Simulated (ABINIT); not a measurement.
# CsNbN2 (Fd-3m): G0W0 with ABINIT, start to end, part 3 of 3

Aim: the G0W0 gap of CsNbN2 (Fd-3m) on PBEsol, step by step.

ABINIT 10.8.3; PBEsol and many-body steps on it, plane waves. Known limits of the many-body steps: not at the basis limit; no spin-orbit coupling; coarse k mesh.

So far. Step 4 (Empty states on the mesh, 2×2×2 mesh, 275 bands): On this mesh the gap is 1.589 eV. Step 5 (Screening, 2×2×2 mesh, 251 bands, screening to 130.6 eV): Local fields lower ε∞ by 8 %. On a Γ-centred mesh this coarse the value itself is usually too large, while a short band sum pulls it down.

## 6. Self-energy, 2×2×2 mesh, 251 bands, screening to 130.6 eV

The self-energy is evaluated for the states that the input lists, and the levels follow from it, in one-shot runs by the linearised quasiparticle equation.

This step: G0W0 on PBEsol, plane waves, norm-conserving pseudopotentials.

run.abi

```
acell 3*1.0 Angstrom
rprim 
  -0.000000000000 4.481159291200 4.481159291200
  4.481159291200 -0.000000000000 4.481159291200
  4.481159291200 4.481159291200 -0.000000000000
ntypat 3
znucl 55 41 7
natom 8
typat 1 1 2 2 3 3 3 3
xred 
  0.250000000000 0.250000000000 0.250000000000
  0.000000000000 -0.000000000000 0.000000000000
  0.750000000000 0.750000000000 0.750000000000
  0.500000000000 0.500000000000 0.500000000000
  0.625000000000 0.625000000000 0.625000000000
  0.125000000000 0.625000000000 0.625000000000
  0.625000000000 0.125000000000 0.625000000000
  0.625000000000 0.625000000000 0.125000000000
pp_dirpath "pseudos"
pseudos "Cs.upf, Nb.upf, N.upf"
ecut 37
ngkpt 2 2 2
nshiftk 1
shiftk 0 0 0
kptopt 1
chksymbreak 0
istwfk *1
occopt 1
irdwfk 1
optdriver 4
nband 251
gwcalctyp 0
ecutsigx 37
symsigma 1
nkptgw 2
kptgw 
  0.5000000000 0.0000000000 0.0000000000
  0.0000000000 0.0000000000 0.0000000000
bdgw 
  30 34
  30 34
ecuteps 4.8
irdscr 1
ppmodel 1
indata_prefix "in"
outdata_prefix "out"
tmpdata_prefix "tmp"
```

Launch:

```sh
$ OMP_NUM_THREADS=1 mpirun -n 4 abinit run.abi > log
```

Numbers of over 12 decimals in the logs are rounded to 6 here.

What it wrote:

```text
.Version 10.8.3 of ABINIT. v10.8.2 released Aug 2026.

 Symmetries : space group Fd -3 m (#227); Bravais cF (face-center cubic)
[... echo of the input left out ...]
== DATASET  1 ==================================================================
-   mpi_nproc: 4, omp_nthreads: 1 (-1 if OMP is not activated)

--- !DatasetInfo
iteration_state: {dtset: 1, }
dimensions: {natom: 8, nkpt: 3, mband: 251, nsppol: 1, nspinor: 1, nspden: 1, mpw: 13107, }
cutoff_energies: {ecut:  37.0, pawecutdg:  -1.0, }
electrons: {nelect:   6.40000000E+01, charge:   0.00000000E+00, occopt:   1.00000000E+00, tsmear:   1.00000000E-02, }

 SIGMA: Calculation of the GW corrections

 Based on a program developped by R.W. Godby, V. Olevano, G. Onida, and L. Reining.
 Incorporated in ABINIT by V. Olevano, G.-M. Rignanese, and M. Torrent.
.Using double precision arithmetic ; gwpc =  8

[... cell and pseudopotentials left out ...]
--------------------------------------------------------------------------------

 ==== K-mesh for the wavefunctions ====
 Number of points in the irreducible wedge :     3
[... list of points left out ...]
 Together with 48 symmetry operations and time-reversal symmetry
 yields     8 points in the full Brillouin Zone.

 ==== Q-mesh for screening function ====
 Number of points in the irreducible wedge :     3
[... list of points left out ...]
 Together with 48 symmetry operations and time-reversal symmetry
 yields     8 points in the full Brillouin Zone.

 vcoul_init : cutoff-mode = AUXILIARY_FUNCTION
 q-points for optical limit:   1
     1)      0.000010    0.000020    0.000030
 setmesh: FFT mesh size selected  =    72x   72x   72
          total number of points  =       373248

 Number of electrons calculated from density =   64.0000; Expected =   64.0000
 average of density, n =  0.052697
 r_s =    1.6547
 omega_plasma =   22.1435 [eV]

 === KS Band Gaps ===
  >>>> For spin  1
   Minimum direct gap =   1.6023 [eV], located at k-point      :   0.0000  0.0000  0.0000
   Fundamental gap    =   1.5889 [eV], Top of valence bands at :   0.5000  0.0000  0.0000
                                       Bottom of conduction at :   0.0000  0.0000  0.0000
 SIGMA fundamental parameters:
 PLASMON POLE MODEL  1
 number of plane-waves for SigmaX                13107
 number of plane-waves for SigmaC and W            609
 number of plane-waves for wavefunctions         13107
 number of bands                                   251
 number of independent spin polarizations            1
 number of spinorial components                      1
 number of k-points in IBZ                           3
 number of q-points in IBZ                           3
 number of symmetry operations                      48
 number of k-points in BZ                            8
 number of q-points in BZ                            8
 number of frequencies for dSigma/dE                 9
 frequency step for dSigma/dE [eV]                0.25
 number of omega for Sigma on real axis              0
 max omega for Sigma on real axis  [eV]           0.00
 zcut for avoiding poles [eV]                     0.10

 EPSILON^-1 parameters (SCR file):
 dimension of the eps^-1 matrix on file            609
 dimension of the eps^-1 matrix used               609
 number of plane-waves for wavefunctions         13107
 number of bands                                   251
 number of q-points in IBZ                           3
 number of frequencies                               2
 number of real frequencies                          1
 number of imag frequencies                          1

 matrix elements of self-energy operator (all in [eV])

 Perturbative Calculation

--- !SelfEnergy_ee
iteration_state: {dtset: 1, }
kpoint     : [   0.500,    0.000,    0.000, ]
spin       : 1
KS_gap     :    2.084
QP_gap     :    2.815
Delta_QP_KS:    0.731
data: !SigmaeeData |
     Band     E0 <VxcDFT>   SigX SigC(E0)      Z dSigC/dE  Sig(E)    E-E0       E
       30   4.094 -14.960 -17.906   3.176   0.760  -0.317 -14.785   0.174   4.268
       31   4.094 -14.960 -17.906   3.176   0.760  -0.317 -14.785   0.174   4.268
       32   4.981 -16.049 -18.663   3.067   0.752  -0.329 -15.708   0.340   5.322
       33   7.065 -14.842  -9.572  -3.920   0.794  -0.260 -13.770   1.071   8.136
       34   7.065 -14.842  -9.572  -3.920   0.794  -0.260 -13.770   1.071   8.136

--- !SelfEnergy_ee
iteration_state: {dtset: 1, }
kpoint     : [   0.000,    0.000,    0.000, ]
spin       : 1
KS_gap     :    1.602
QP_gap     :    2.414
Delta_QP_KS:    0.812
data: !SigmaeeData |
     Band     E0 <VxcDFT>   SigX SigC(E0)      Z dSigC/dE  Sig(E)    E-E0       E
       30   4.968 -16.009 -18.622   3.062   0.752  -0.329 -15.671   0.338   5.306
       31   4.968 -16.009 -18.622   3.062   0.752  -0.329 -15.671   0.338   5.306
       32   4.968 -16.009 -18.622   3.062   0.752  -0.329 -15.671   0.338   5.306
       33   6.570 -15.604 -10.197  -3.950   0.789  -0.267 -14.454   1.150   7.720
       34   6.570 -15.604 -10.197  -3.950   0.789  -0.267 -14.454   1.150   7.720

== END DATASET(S) ==============================================================
================================================================================

 -outvars: echo values of variables after computation  --------
           etotal      0.0000000000E+00
            nband         251
             nkpt           3
          spgroup         227
 [... the other variables as echoed above ...]

 Calculation completed.
```

The job ended after 48 s (4 MPI ranks of Arm Neoverse V1, shared host; peak memory 2.5 GiB; 3.2 min of CPU time).

This step gave:

```
G0W0 gap on the points computed              : 2.398 eV
starting gap on the mesh                     : 1.589 eV
k of the valence top                         : 0.5, 0, 0
k of the conduction bottom                   : 0, 0, 0
Z at the valence top                         : 0.752
Z at the conduction bottom                   : 0.789
least direct G0W0 gap on the computed points : 2.414 eV
```

The gap on the mesh goes from 1.59 eV to 2.40 eV, a correction of +0.81 eV.

Limits: finite bands, cutoff and mesh; no spin-orbit coupling; coarse k mesh. v1 is the top filled band, c1 the lowest empty one. The levels before and after the correction (eV, zero at the valence-band top of each column):

```
           conduction bottom  valence top
Kohn-Sham               1.59         0.00
     G0W0               2.40         0.00
```

```csv
,level,energy (eV)
Kohn-Sham,(0.5 0 0) v3-v2,-0.887
Kohn-Sham,(0.5 0 0) v1,0.000
Kohn-Sham,(0.5 0 0) c1-c2,2.084
Kohn-Sham,Γ v3-v1,-0.013
Kohn-Sham,Γ c1-c2,1.589
G0W0,(0.5 0 0) v3-v2,-1.054
G0W0,(0.5 0 0) v1,0.000
G0W0,(0.5 0 0) c1-c2,2.814
G0W0,Γ v3-v1,-0.016
G0W0,Γ c1-c2,2.398
```

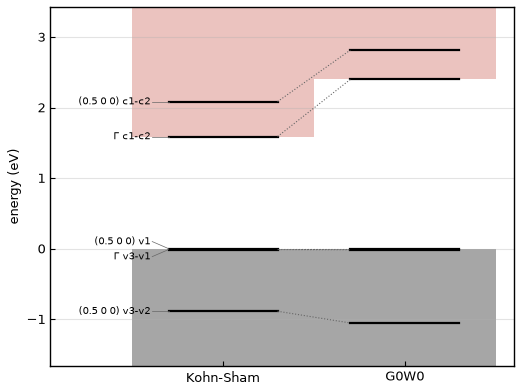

Levels before and after the correction. Shaded: valence and conduction bands.

## 7. Where the time went

Times are wall times on the hardware named with each run, good to a factor of about two.

```csv
step,time,share,memory (GiB)
ground state,91 s,13 %,0.66
bands along the symmetry lines,3.2 min,26 %,0.61
empty states on the mesh,4.4 min,36 %,0.52
screening,2.2 min,18 %,3.3
self-energy,48 s,7 %,2.5
```

## 8. What came out

```
PBEsol gap           : 1.59 eV, indirect (only 13 meV under the direct gap)
G0W0 gap on the mesh : 2.40 eV
GW settings          : 2×2×2 mesh, 251 bands, screening to 130.6 eV, Godby-Needs plasmon pole
known limits         : not at the basis limit; no spin-orbit coupling; coarse k mesh
```

What this shows: G0W0 moves the gap on the mesh from 1.59 eV to 2.40 eV (+0.81 eV), with Z of 0.75 and 0.79 at the edges. Local fields lower the RPA ε∞ on this mesh from 14.74 to 13.52; a Γ-centred mesh this coarse tends to raise both, most where the direct gap is narrow, while a short band sum lowers them. Only 2 of the mesh's irreducible points were corrected, so a valley elsewhere could overtake. Bands and cutoff are finite, so the gap is not at the basis limit. The miss can reach some tenths of an eV and take either sign; the mesh is an error of its own. In the G0W0 run levels were corrected at 2 k points alone, so a gap called «on the mesh» is the least over those, and an edge elsewhere would be missed. The 2×2×2 mesh is coarse for this cell, which bears on the long-range parts of exchange and screening. The many-body steps are scalar-relativistic: spin-orbit coupling is not in them.

[Paths, hosts, dates, memory and timing lines, banners, echoed tables and standing remarks are left out of the program output.]

[Logs are printed without paths, hosts, clocks, repeated set-up lines and the standing remarks that a program may print on its own settings, such as how far it seeks lower states.]

[Runs of the session that timed out or met a known fault of the program may be left out.]

[Hosts, paths, dates, database ids (printed as entryN), source tags and the programs' standing remarks are cut or masked in the printed files.]

[G0W0 gaps are taken among the corrected bands and points alone; a level outside them can change the order at an edge.]

[Where the unnamed code stands beside ABINIT at settings called matched, ABINIT's density can come from a denser mesh and the files from another edition; pairs whose starting gaps differed by over 0.03 eV were left out, so agreement reads better than it is.]
